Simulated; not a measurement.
# SiC (P6_3mc): zone-centre modes under pressure

Wanted: Grüneisen parameters and pressure coefficients of the modes of SiC (P6_3mc).

Program: an electronic-structure code. Level of theory: DFT LDA, scalar-relativistic, plane waves, PAW; PAW set soft_1. Results are calculated unless marked as measured.

## (1) Starting point

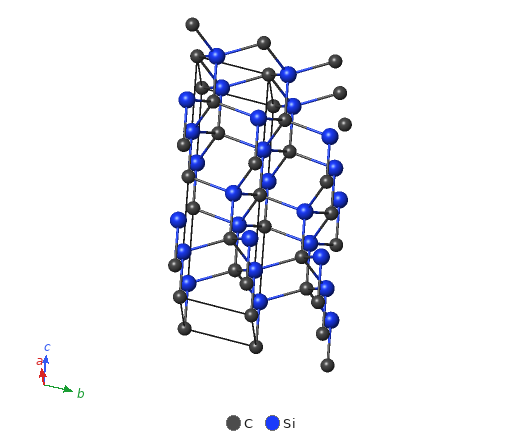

The starting structure, seen from a free direction (carbon dark grey, silicon blue). 2×2×1 cells are drawn. Bonds to atoms that aren't drawn are left out. Some periodic images of atoms are drawn too.

## (2) Bringing the structure to rest

Harmonic phonons are second derivatives at a point where the forces vanish, and they are wanted at zero stress, so atoms and cell are relaxed first.

File input.yaml:

```yaml
crystal:
  lattice:
    - [3.0756941497, 0.0, 0.0]
    - [-1.5378470748, 2.6636292679, 0.0]
    - [0.0, 0.0, 10.07064648]
  atoms:
    - { symbol: C, position: [0.66666667, 0.33333333, 0.74980259] }
    - { symbol: C, position: [0.33333333, 0.66666667, 0.24980259] }
    - { symbol: C, position: [0.0, 0.0, 0.50046005] }
    - { symbol: C, position: [0.0, 0.0, 0.00046005] }
    - { symbol: Si, position: [0.66666667, 0.33333333, 0.93784198] }
    - { symbol: Si, position: [0.33333333, 0.66666667, 0.43784198] }
    - { symbol: Si, position: [0.0, 0.0, 0.68789438] }
    - { symbol: Si, position: [0.0, 0.0, 0.18789438] }
kpoints:
  mp_grid: { grid: [9, 9, 4] }
hamiltonian:
  xc: lda
  pseudopotentials: { kind: paw, paw: { folder: soft_1 }, xc_functional: pbe }
scf:
  occupations: { method: gaussian, width: 0.02 }
output:
  forces: true
  stress: true
  eigenvalues: true
  write_density: true
  write_potential: true
  elf: true
  volumetric_format: npy
relax:
  adjacent_minimum: "off"
  f_tol: 0.005
  max_steps: 80
  cell: { stress_tol: 0.05 }
```

Started as:

```sh
> dft run input.yaml --threads 8 --pin off --max-ram 16384MiB --backend cpu --events-out ev --progress --plain --runs-dir out
```

Numbers of over 12 decimals in the logs are rounded to 6 here.

The program printed:

```text
Engine: dft, aarch64-unknown-linux-gnu
Pseudopotentials: kind: paw
Pseudopotential: C, paw, valence charge 4, recommended cutoff 420 eV (normal), soft_1/C.paw
Pseudopotential: Si, paw, valence charge 4, recommended cutoff 420 eV (normal), soft_1/Si.paw
Functional definition: SPW92
  exchange = slater_x
  correlation = pw_c
Crystal: 8 atoms, lattice volume = 82.504 Å³
Basis set: ecut = 420 eV, 1605 PW (Γ)
Bands: 24, of which v1, the nominal top of the filled ones, is band 16 counted from 1 (15 counted from 0)
Symmetry: 12 space group operations
Space group: P63mc (ITA 186), of the structure as read, at distance tolerance 4.4e-5 Å
k-points: 36 of 324 (time reversal used)
Non-local potential: C, projectors of the file, l = 0: 2, l = 1: 2, l = 2: 1
Non-local potential: Si, projectors of the file, l = 0: 2, l = 1: 2, l = 2: 1
PAW form: soft (Blöchl's): semilocal exchange-correlation on the pseudo side does not see the compensation charge
PAW frozen core: C, regenerated for the run's functional, and the local potential with it (the file was generated under x = pbe(κ = 0.804, μ = 0.219515), c = pbe(β = 0.066725))
PAW frozen core: Si, regenerated for the run's functional, and the local potential with it (the file was generated under x = pbe(κ = 0.804, μ = 0.219515), c = pbe(β = 0.066725))
PAW one-centre angular grid: C, 110 points (default); XC on 64 Gauss nodes
PAW one-centre angular grid: Si, 110 points (default); XC on 64 Gauss nodes
Initial density: superposition of atomic densities (chi_scale 0.1, normalization cell, long waves kept (reshape's long-wave potential 0.00 eV rms))
Initial wavefunctions: pseudopotential atomic-orbital guess
Functional: x = slater, c = lda
SCF iter   1: F=—  HF=-3415.000507 eV  |F-HF|=—  |Δ(HF+E_count)|=         —  Δρ=1.38e-1  dr2=1.91e1  ethr=3.10e-3  ⟨swp⟩=6.5  Hψ=4900  notcnv=0
preconditioner: auto → none  [insulator: Δε(μ)=4.153 eV  Ē_g=12.756 eV  σ=0.020 eV  W_gap=1.00  n_scr=6 (ndim 8)  ℏωp=23.1 eV  f_vac=0.000  D(μ)=0.00/eV (n_scr^D=0)  ε∞_Penn≈4.3]
SCF iter   2: F=—  HF=-3408.975567 eV  |F-HF|=—  |Δ(HF+E_count)|=    6.02e0  Δρ=3.32e-2  dr2=6.24e-1  ethr=3.10e-3  ⟨swp⟩=4.2  Hψ=2271  notcnv=0  defer=108
SCF iter   3: F=—  HF=-3408.823748 eV  |F-HF|=—  |Δ(HF+E_count)|=   1.52e-1  Δρ=1.17e-2  dr2=5.78e-2  ethr=1.95e-3  ⟨swp⟩=2.7  Hψ=1442  notcnv=0  defer=107
SCF iter   4: F=—  HF=-3408.814267 eV  |F-HF|=—  |Δ(HF+E_count)|=   9.48e-3  Δρ=1.13e-3  dr2=3.14e-3  ethr=1.81e-4  ⟨swp⟩=3.0  Hψ=1428  notcnv=0  defer=107
SCF iter   5: F=—  HF=-3408.813480 eV  |F-HF|=—  |Δ(HF+E_count)|=   7.87e-4  Δρ=3.47e-4  dr2=1.44e-4  ethr=9.82e-6  ⟨swp⟩=2.1  Hψ=1338  notcnv=0  defer=107
SCF iter   6: F=—  HF=-3408.813463 eV  |F-HF|=—  |Δ(HF+E_count)|=   1.69e-5  Δρ=8.55e-5  dr2=5.15e-6  ethr=4.50e-7  ⟨swp⟩=2.0  Hψ=1179  notcnv=0  defer=107
SCF iter   7: F=—  HF=-3408.813462 eV  |F-HF|=—  |Δ(HF+E_count)|=   1.42e-6  Δρ=1.99e-5  dr2=1.79e-7  ethr=1.61e-8  ⟨swp⟩=2.3  Hψ=1308  notcnv=0  defer=107
SCF iter   8: F=-3408.813462 eV  HF=-3408.813462 eV  |F-HF|=2.09e-10  |Δ(HF+E_count)|=   1.26e-8  Δρ=2.76e-6  dr2=3.34e-9  ethr=3.13e-10  ⟨swp⟩=17.4  Hψ=7196  notcnv=0
SCF 1 converged in 8 iterations: F = -3408.813462 eV  dr2 = 3.34e-9
  greatest PAW one-centre occupation: 0.640 electrons in one spin orbital (limit 2), on the C atom at site 1 (counted from 0), in its partial waves of l = 0
relax step   1: F+E_penalty+E_count = -3408.81346203 eV  Δ(F+E_penalty+E_count) = +0.000e0 eV  max|allowed force component| = 3.898e-3 eV/Å  Δτ_max = 0.0000 Å  P = -3.798 GPa  Ω = 82.504 Å³  (8 SCF iters, dr2 threshold 1.00e-7 eV, accepted)
Crystal: 8 atoms, lattice volume = 81.753 Å³
Basis set: ecut = 420 eV, 1593 PW (Γ)
Initial density: handed on by an earlier stage of this run
Initial wavefunctions: those handed on with the density
iter 1 solved again at ethr=1.96e-5 eV; its pass at ethr=3.10e-3 eV (dr2=6.28e-3 eV) is discarded
SCF iter   1: F=—  HF=-3408.829371 eV  |F-HF|=—  |Δ(HF+E_count)|=         —  Δρ=2.32e-3  dr2=5.47e-3  ethr=1.96e-5  ⟨swp⟩=2.4  Hψ=4714  notcnv=0
preconditioner: auto → none  [insulator: Δε(μ)=2.322 eV  Ē_g=11.936 eV  σ=0.020 eV  W_gap=1.00  n_scr=6 (ndim 8)  ℏωp=23.2 eV  f_vac=0.000  D(μ)=0.00/eV (n_scr^D=0)  ε∞_Penn≈4.8]
SCF iter   2: F=—  HF=-3408.827557 eV  |F-HF|=—  |Δ(HF+E_count)|=   1.81e-3  Δρ=3.68e-4  dr2=1.26e-4  ethr=1.71e-5  ⟨swp⟩=2.4  Hψ=1604  notcnv=0
SCF iter   3: F=—  HF=-3408.827511 eV  |F-HF|=—  |Δ(HF+E_count)|=   4.68e-5  Δρ=1.15e-4  dr2=8.07e-6  ethr=3.93e-7  ⟨swp⟩=2.7  Hψ=1460  notcnv=0
iter 4 did not close the SCF: its close was put off for the readings that it lacked (scf_convergence_deferred on its scf_iter line)
SCF iter   4: F=-3408.827507 eV  HF=-3408.827507 eV  |F-HF|=2.50e-7  |Δ(HF+E_count)|=   3.80e-6  Δρ=1.49e-5  dr2=3.19e-7  ethr=2.52e-8  ⟨swp⟩=2.1  Hψ=1448  notcnv=0
iter 5 did not close the SCF: its close was put off for the readings that it lacked (scf_convergence_deferred on its scf_iter line)
SCF iter   5: F=-3408.827507 eV  HF=-3408.827507 eV  |F-HF|=5.46e-8  |Δ(HF+E_count)|=   6.54e-8  Δρ=5.34e-6  dr2=6.54e-8  ethr=9.98e-10  ⟨swp⟩=2.1  Hψ=1238  notcnv=0
SCF iter   6: F=-3408.827507 eV  HF=-3408.827507 eV  |F-HF|=6.36e-10  |Δ(HF+E_count)|=   1.68e-8  Δρ=1.55e-6  dr2=1.42e-9  ethr=2.04e-10  ⟨swp⟩=6.9  Hψ=5112  notcnv=0
SCF 2 converged in 6 iterations: F = -3408.827507 eV  dr2 = 1.42e-9
  greatest PAW one-centre occupation: 0.641 electrons in one spin orbital (limit 2), on the C atom at site 1 (counted from 0), in its partial waves of l = 0
relax step   2: F+E_penalty+E_count = -3408.82750678 eV  Δ(F+E_penalty+E_count) = -1.404e-2 eV  max|allowed force component| = 7.344e-4 eV/Å  Δτ_max = 0.0001 Å  P = -1.770 GPa  Ω = 81.753 Å³  energy of the carried Pulay correction = +9.509e-4 eV  (6 SCF iters, dr2 threshold 8.00e-7 eV, accepted)
Crystal: 8 atoms, lattice volume = 81.107 Å³
Basis set: ecut = 420 eV, 1569 PW (Γ)
iter 1 solved again at ethr=1.48e-5 eV; its pass at ethr=3.10e-3 eV (dr2=4.73e-3 eV) is discarded
SCF iter   1: F=—  HF=-3408.833242 eV  |F-HF|=—  |Δ(HF+E_count)|=         —  Δρ=2.03e-3  dr2=4.12e-3  ethr=1.48e-5  ⟨swp⟩=2.5  Hψ=4696  notcnv=0
preconditioner: auto → none  [insulator: Δε(μ)=2.322 eV  Ē_g=11.992 eV  σ=0.020 eV  W_gap=1.00  n_scr=6 (ndim 8)  ℏωp=23.3 eV  f_vac=0.000  D(μ)=0.00/eV (n_scr^D=0)  ε∞_Penn≈4.8]
SCF iter   2: F=—  HF=-3408.831867 eV  |F-HF|=—  |Δ(HF+E_count)|=   1.37e-3  Δρ=3.22e-4  dr2=9.59e-5  ethr=1.29e-5  ⟨swp⟩=2.2  Hψ=1536  notcnv=0
SCF iter   3: F=—  HF=-3408.831832 eV  |F-HF|=—  |Δ(HF+E_count)|=   3.52e-5  Δρ=1.00e-4  dr2=6.01e-6  ethr=3.00e-7  ⟨swp⟩=2.7  Hψ=1443  notcnv=0
iter 4 did not close the SCF: its close was put off for the readings that it lacked (scf_convergence_deferred on its scf_iter line)
SCF iter   4: F=-3408.831829 eV  HF=-3408.831829 eV  |F-HF|=1.97e-7  |Δ(HF+E_count)|=   2.88e-6  Δρ=1.31e-5  dr2=2.50e-7  ethr=1.88e-8  ⟨swp⟩=2.1  Hψ=1449  notcnv=0
iter 5 did not close the SCF: its close was put off for the readings that it lacked (scf_convergence_deferred on its scf_iter line)
SCF iter   5: F=-3408.831829 eV  HF=-3408.831829 eV  |F-HF|=4.13e-8  |Δ(HF+E_count)|=   5.25e-8  Δρ=4.68e-6  dr2=4.96e-8  ethr=7.82e-10  ⟨swp⟩=2.1  Hψ=1246  notcnv=0
SCF iter   6: F=-3408.831829 eV  HF=-3408.831829 eV  |F-HF|=4.77e-10  |Δ(HF+E_count)|=   1.27e-8  Δρ=1.36e-6  dr2=1.07e-9  ethr=1.55e-10  ⟨swp⟩=7.0  Hψ=5168  notcnv=0
SCF 3 converged in 6 iterations: F = -3408.831829 eV  dr2 = 1.07e-9
  greatest PAW one-centre occupation: 0.642 electrons in one spin orbital (limit 2), on the C atom at site 1 (counted from 0), in its partial waves of l = 0
relax step   3: F+E_penalty+E_count = -3408.83182895 eV  Δ(F+E_penalty+E_count) = -4.322e-3 eV  max|allowed force component| = 1.246e-3 eV/Å  Δτ_max = 0.0001 Å  P = +0.044 GPa  Ω = 81.107 Å³  energy of the carried Pulay correction = +1.774e-3 eV  (6 SCF iters, dr2 threshold 8.00e-7 eV, accepted)
[...]
relax step   4: F+E_penalty+E_count = -3408.83181188 eV  Δ(F+E_penalty+E_count) = +1.707e-5 eV  max|allowed force component| = 3.649e-4 eV/Å  Δτ_max = 0.0001 Å  P = -0.000 GPa  Ω = 81.123 Å³  energy of the carried Pulay correction = +1.755e-3 eV  (6 SCF iters, accepted)
Initial wavefunctions: pseudopotential atomic-orbital guess (no wavefunctions were taken with the density)
iter 1 solved again at ethr=5.98e-8 eV; its pass at ethr=3.10e-3 eV (dr2=1.91e-5 eV) is discarded
SCF iter   1: F=—  HF=-3408.830101 eV  |F-HF|=—  |Δ(HF+E_count)|=         —  Δρ=5.32e-5  dr2=2.88e-7  ethr=5.98e-8  ⟨swp⟩=4.2  Hψ=8190  notcnv=0
preconditioner: auto → none  [insulator: Δε(μ)=2.297 eV  Ē_g=11.979 eV  σ=0.020 eV  W_gap=1.00  n_scr=6 (ndim 8)  ℏωp=23.3 eV  f_vac=0.000  D(μ)=0.00/eV (n_scr^D=0)  ε∞_Penn≈4.8]
SCF iter   2: F=—  HF=-3408.830101 eV  |F-HF|=—  |Δ(HF+E_count)|=   1.19e-7  Δρ=2.62e-5  dr2=6.09e-8  ethr=9.00e-10  ⟨swp⟩=2.2  Hψ=1345  notcnv=0
SCF iter   3: F=—  HF=-3408.830101 eV  |F-HF|=—  |Δ(HF+E_count)|=   8.65e-8  Δρ=2.79e-6  dr2=1.55e-9  ethr=1.90e-10  ⟨swp⟩=1.3  Hψ=1022  notcnv=0
iter 4 did not close the SCF: its close was put off for the readings that it lacked (scf_convergence_deferred on its scf_iter line)
SCF iter   4: F=-3408.830101 eV  HF=-3408.830101 eV  |F-HF|=1.00e-11  |Δ(HF+E_count)|=  7.07e-10  Δρ=2.79e-7  dr2=2.69e-11  ethr=4.84e-12  ⟨swp⟩=2.0  Hψ=1399  notcnv=0
iter 5 did not close the SCF: its close was put off for the readings that it lacked (scf_convergence_deferred on its scf_iter line)
SCF iter   5: F=-3408.830101 eV  HF=-3408.830101 eV  |F-HF|=3.64e-12  |Δ(HF+E_count)|=  9.09e-13  Δρ=5.89e-8  dr2=5.04e-12  ethr=1.00e-12  ⟨swp⟩=1.0  Hψ=864  notcnv=0
iter 6 did not close the SCF: its close was put off for the readings that it lacked (scf_convergence_deferred on its scf_iter line)
SCF iter   6: F=-3408.830101 eV  HF=-3408.830101 eV  |F-HF|=4.55e-13  |Δ(HF+E_count)|=  1.36e-12  Δρ=1.43e-8  dr2=4.14e-13  ethr=1.00e-12  ⟨swp⟩=1.0  Hψ=864  notcnv=0
iter 7 did not close the SCF: its close was put off for the readings that it lacked (scf_convergence_deferred on its scf_iter line)
SCF iter   7: F=-3408.830101 eV  HF=-3408.830101 eV  |F-HF|=1.82e-12  |Δ(HF+E_count)|=  1.36e-12  Δρ=4.64e-9  dr2=1.47e-14  ethr=1.00e-12  ⟨swp⟩=1.0  Hψ=864  notcnv=0
SCF iter   8: F=-3408.830101 eV  HF=-3408.830101 eV  |F-HF|=9.09e-13  |Δ(HF+E_count)|=  1.36e-12  Δρ=2.65e-9  dr2=7.64e-15  ethr=1.00e-12  ⟨swp⟩=3.6  Hψ=3021  notcnv=0
SCF 5 converged in 8 iterations: F = -3408.830101 eV  dr2 = 7.64e-15
relax step   5: F+E_penalty+E_count = -3408.83010118 eV  Δ(F+E_penalty+E_count) = +1.711e-3 eV  max|allowed force component| = 3.763e-4 eV/Å  Δτ_max = 0.0000 Å  P = -0.035 GPa  Ω = 81.123 Å³  stress off target by 4.16e-2 GPa  SCF on the basis re-selected at this cell (its energy is not comparable with the rows above)  (8 SCF iters)
basis re-selected at this cell: Δ(F+E_penalty+E_count) = +1.711e-3 eV, ΔP = -0.034 GPa vs the last step (what re-selecting the basis moved, of the pressure what is left beyond the Pulay correction that the steps carried, after the strain that the cell walked since its last selection, with what the two solves' SCF thresholds leave and, on support functions, any second-order correction that the steps lacked; it is no m [...]
SCF converged after 8 iterations
Free energy (F): -3408.830101 eV
Harris-Foulkes:  -3408.830101 eV  (|F-HF|=9.09e-13)
Internal energy: -3408.830101 eV  (E = F + TS)
E sigma→0 (E₀):  -3408.830101 eV
Fermi energy:    10.715026 eV
--- Per-component energies (eV) ---
  E_band       = 114.540649
  E_kinetic    = 537.343783
  E_local      = -384.982218  (includes V_loc(G=0)·N_el)
  E_nonlocal   = 189.537355
  E_hartree    = 126.162467
  E_xc         = -420.918304
  E_vxc        = -436.602206  (∫ρ·V_xc dr)
  E_paw        = -2310.611639  (= ΣΔE_a)
  E_vpaw       = -43.081189  (= ΣTr[D̂ρ^β])
  E_aug_tail   = 0.000190  (compensation charges beyond the density's cutoff)
  E_ewald      = -1145.950388
  E_core_change = 0.588653  (= ΣΔE_core)
  E_smearing   = -0.000000  (= −TS)
  E_closure    = 0.000000  (closes the sum)
  Σ components = -3408.830101   (vs F -3408.830101, Δ=0.00e0)
--- Forces (eV/Å), atoms counted from 1 ---
  atom   1  C      0.00000000     0.00000000     0.00005556
  atom   2  C     -0.00000000    -0.00000000     0.00005556
  atom   3  C      0.00000000     0.00000000     0.00026570
  atom   4  C      0.00000000    -0.00000000     0.00026570
  atom   5  Si    -0.00000000     0.00000000    -0.00037982
  atom   6  Si     0.00000000    -0.00000000    -0.00037982
  atom   7  Si     0.00000000    -0.00000000     0.00004441
  atom   8  Si     0.00000000     0.00000000     0.00004441
  max |Σ_I F_I| component: 2.83e-5 eV/Å
--- Stress (GPa, compression-positive) ---
       -0.041552      -0.000000      -0.000000
       -0.000000      -0.041552      -0.000000
       -0.000000      -0.000000      -0.020693
  P = ⅓ Tr σ = -0.0346 GPa (-0.346 kbar)
--- Band table (eV; the first three rows and the last of 36) ---
  k-point 0: bands = [... 12 lower, 8.9778, 9.5147, 9.5666, 9.5666, 14.7759, 15.3459, 15.9855, 16.0954, ... 4 higher]
  k-point 1: bands = [... 12 lower, 9.1495, 9.1495, 9.5106, 9.5106, 14.8288, 15.1993, 16.1722, 16.3510, ... 4 higher]
  k-point 2: bands = [... 12 lower, 9.3584, 9.3584, 9.3584, 9.3584, 14.9805, 14.9805, 16.4636, 16.4636, ... 4 higher]
  k-point 35: bands = [... 12 lower, 6.7843, 6.7843, 7.0798, 7.0798, 12.7274, 12.7274, 16.2398, 16.2398, ... 4 higher]
--- Relaxed structure (4 steps of the walk, 4 accepted, 1 SCFs on fresh bases) ---
  F+E_penalty+E_count = -3408.83010118 eV   max|allowed force component| = 3.763e-4 eV/Å   (the final SCF, on the basis selected at the relaxed cell)
  cell:  # Å, volume = 81.1228 Å³
    - [3.058696, -2.8707947014996924e-11, -1.7311713512539686e-18]
    - [-1.529348, 2.648909, 9.652853201837665e-19]
    - [-5.668318703441133e-18, 3.7694430180374137e-19, 10.012429]
  atoms:
    - { symbol: C, position: [0.666667, 0.333333, 0.749806] }
    - { symbol: C, position: [0.333333, 0.666667, 0.249806] }
    - { symbol: C, position: [0, 0, 0.500446] }
    - { symbol: C, position: [0, 0, 0.000445853] }
    - { symbol: Si, position: [0.666667, 0.333333, 0.937845] }
    - { symbol: Si, position: [0.333333, 0.666667, 0.437845] }
    - { symbol: Si, position: [0, 0, 0.687903] }
    - { symbol: Si, position: [0, 0, 0.187903] }
```

The job ended after 7 s (8 threads of Arm Neoverse V1, shared host; peak memory 0.42 GiB; 48 s of CPU time).

Relaxation path:

```tsv
step	energy less that of the first step (eV)	largest force component (eV/Å)	pressure (GPa)	volume (Å³)
1	0.0000	0.0039	-3.80	82.50
2	-0.0140	0.0007	-1.77	81.75
3	-0.0184	0.0012	0.04	81.11
4	-0.0183	0.0004	0.00	81.12
5*	-0.0166	0.0004	-0.03	81.12
```

Relaxation steps marked * repeat the geometry before them on a plane-wave basis chosen anew for their cell, so energy and pressure can jump there.

Forces are held to the 12 operations that the run works with; a distortion that breaks them can't arise in this run.

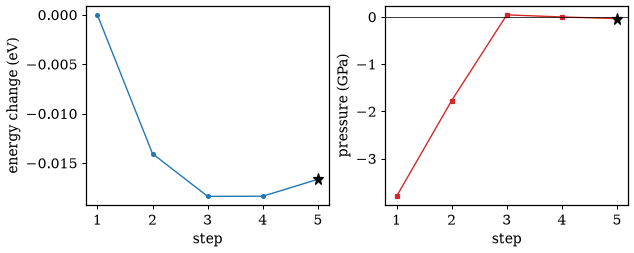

Energy and pressure along the relaxation. Stars mark steps on a basis chosen anew.

```tsv
conventional cell, symmetrised	before	after	change
a (Å)	3.076	3.059	-0.6 %
b (Å)	3.076	3.059	-0.6 %
c (Å)	10.071	10.012	-0.6 %
volume (Å³/atom)	10.31	10.14	-1.7 %
```

Numbers from this step:

* pressure: -0.03460 GPa
* gap on the k-mesh: 2.297 eV
* volume per atom: 10.14 Å³

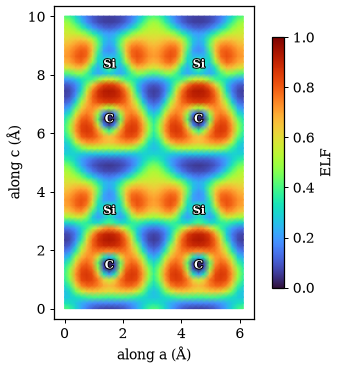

ELF in the ac plane at fractional y = 0.000, with atoms of C and Si within 0.2 Å of it. It is the smooth field of the valence electrons, not physical close to the nuclei. The map starts off the cell's origin, so that atoms lie inside it.

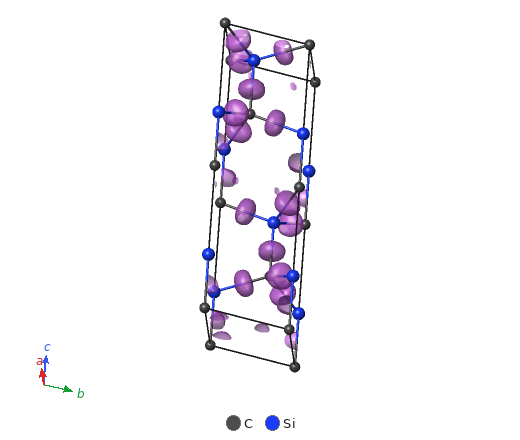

Surface of ELF = 0.85. Bonds to atoms that aren't drawn are left out.

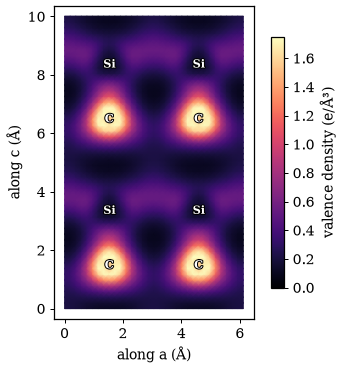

Valence density in the ac plane at fractional y = 0.000, with atoms of C and Si within 0.2 Å of it. It is the smooth field of the valence electrons, not physical close to the nuclei. The map starts off the cell's origin, so that atoms lie inside it.

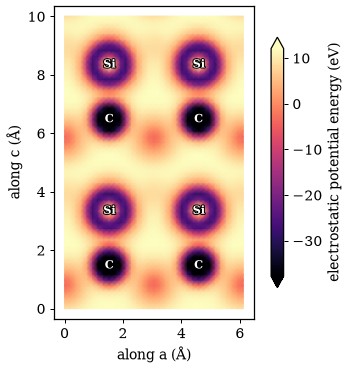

Electrostatic potential energy in the ac plane at fractional y = 0.000, with atoms of C and Si within 0.2 Å of it. With pseudopotentials it is smooth inside the atoms' cores, unlike the true potential. The map starts off the cell's origin, so that atoms lie inside it.

In this step the volume went from 10.31 to 10.14 Å³/atom.

## (3) Tight relaxation

Phonons need small forces and stress, so the relaxation is finished with tight tolerances on 9×9×4 k points.

File input.yaml:

```yaml
crystal:
  lattice:
    - [3.0586963475, 0.0, 0.0]
    - [-1.5293481737, 2.6489087394, 0.0]
    - [0.0, 0.0, 10.0124291244]
  atoms:
    - { symbol: C, position: [0.6666666667, 0.3333333333, 0.7498056704] }
    - { symbol: C, position: [0.3333333333, 0.6666666667, 0.2498056704] }
    - { symbol: C, position: [0.0, 0.0, 0.5004458531] }
    - { symbol: C, position: [0.0, 0.0, 0.0004458531] }
    - { symbol: Si, position: [0.6666666667, 0.3333333333, 0.9378447768] }
    - { symbol: Si, position: [0.3333333333, 0.6666666667, 0.4378447768] }
    - { symbol: Si, position: [0.0, 0.0, 0.6879026996] }
    - { symbol: Si, position: [0.0, 0.0, 0.1879026996] }
kpoints:
  mp_grid: { grid: [9, 9, 4] }
hamiltonian:
  xc: lda
  pseudopotentials: { kind: paw, paw: { folder: soft_1 }, xc_functional: pbe }
scf:
  occupations: { method: fixed }
output:
  forces: true
  stress: true
  eigenvalues: true
relax:
  adjacent_minimum: "off"
  f_tol: 0.001
  max_steps: 60
  cell: { stress_tol: 0.01 }
```

The program printed:

```text
[...]
Crystal: 8 atoms, lattice volume = 81.123 Å³
Basis set: ecut = 420 eV, 1569 PW (Γ)
Bands: 24, of which v1, the nominal top of the filled ones, is band 16 counted from 1 (15 counted from 0)
Symmetry: 12 space group operations
[...]
k-points: 36 of 324 (time reversal used)
[...]
- [1.4358119563294727e-19, 0, 10.012189]
  atoms:
    - { symbol: C, position: [0.666667, 0.333333, 0.749807] }
    - { symbol: C, position: [0.333333, 0.666667, 0.249807] }
    - { symbol: C, position: [0, 0, 0.500448] }
    - { symbol: C, position: [0, 0, 0.000448013] }
    - { symbol: Si, position: [0.666667, 0.333333, 0.937842] }
    - { symbol: Si, position: [0.333333, 0.666667, 0.437842] }
    - { symbol: Si, position: [0, 0, 0.687901] }
    - { symbol: Si, position: [0, 0, 0.187901] }
[key lines of the parts left out:]
SCF converged after 6 iterations
Free energy (F): -3408.830109 eV
Fermi energy:    9.568696 eV
P = ⅓ Tr σ = 0.0002 GPa (0.002 kbar)
```

Wall time 5.1 s (8 threads); peak memory 0.41 GiB; 35 s of CPU time.

Little changed from the start: no atom moved by 0.005 Å and no cell edge by 0.1 %.

This step gave:

```yaml
pressure: 2.11e-4 GPa
```

The largest force component left is 0.18 meV/Å and the pressure is 0.000 GPa, within the tolerances set. The cell now holds 10.14 Å³/atom.

[end of part 1 of 3]

[Logs are printed without paths, hosts, clocks, repeated set-up lines and the standing remarks that a program may print on its own settings, such as how far it seeks lower states.]

[Hosts, paths, dates, database ids (printed as entryN), source tags and the programs' standing remarks are cut or masked in the printed files.]
